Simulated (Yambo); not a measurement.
System: BaC₂, space group I4/mmm, 3 atoms in the primitive cell; a = 4.407 Å, c = 7.269 Å (tetragonal axes). Starting point: LDA, PseudoDojo 0.4.1 SR LDA standard, no spin polarisation, no spin-orbit coupling, 4×4×4 k mesh, 1116 eV cutoff, fixed occupations (Yambo). Many-body step: G0W0 with frequency dependence of W plasmon pole, bands in the response 129, bands in the self-energy 129, cutoff of the response matrix 12 Ry and cutoff of exchange and Vxc 82 Ry.

In LDA the smallest gap over these k points is 1.48 eV, with direct gaps of 2.18 eV at X, 4.03 eV at Γ and 4.64 eV at N.

**What does G0W0 give?**

Over the k points that were corrected, the smallest gap goes from 1.48 eV in LDA (N to X) to 3.51 eV in G0W0 (N to X), a change of +2.03 eV (+138 %). Counted from the valence top, the lowest empty level moves by +2.03 eV at X, +2.21 eV at Γ and +2.14 eV at N: a spread of 0.18 eV on a mean of 2.13 eV, so one scissor shift describes this level well. Only one empty level a point was corrected, so a higher one could drop under them. The quasiparticle weight (renormalisation factor) lies between 0.78 and 0.83 for the top filled and first empty levels.

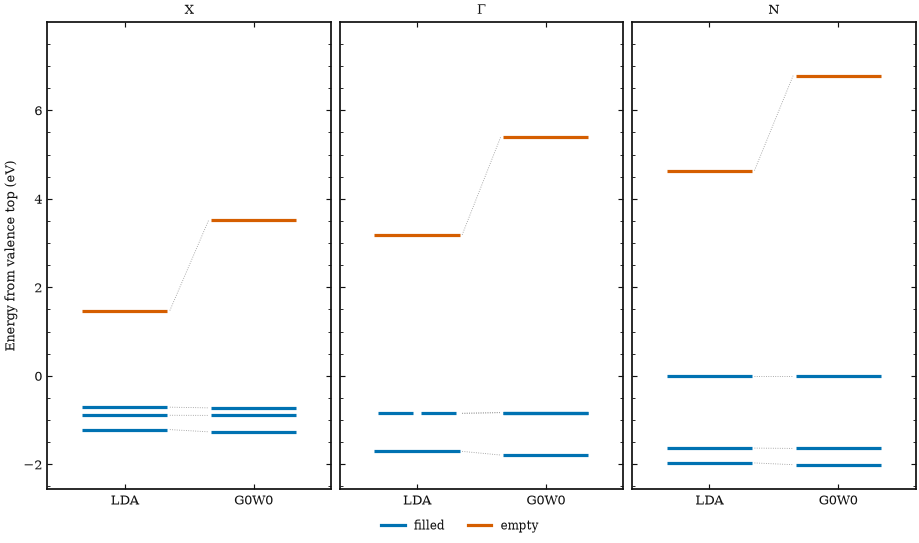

Levels at X, Γ and N in LDA and in G0W0, each set counted from its own valence top. Only the states that were corrected are drawn, so degenerate partners can be missing. In reduced coordinates of the cell that was run, X is (0, 0, 0.5) and N is (0, 0.5, 0).

| k point | LDA direct gap (eV) | G0W0 direct gap (eV) |
| --- | --- | --- |
| X | 2.18 | 4.23 |
| Γ | 4.03 | 6.23 |
| N | 4.64 | 6.78 |

The k mesh is coarse (spacing up to 0.50 Å⁻¹), so the values aren't converged. This release of the barium file is off. Spin-orbit coupling is left out, which matters for Ba. The cell comes from a database of computed structures, and whether it is the stable form of this composition wasn't checked. Bands, cutoffs and mesh are finite, so these values aren't at the basis limit.

Time and hardware: a run of the Yambo calculation behind this (3 atoms in its input) needed 17 min of wall time on one thread of Arm Neoverse V2. The host was shared with other jobs. The ground-state run before it isn't counted.
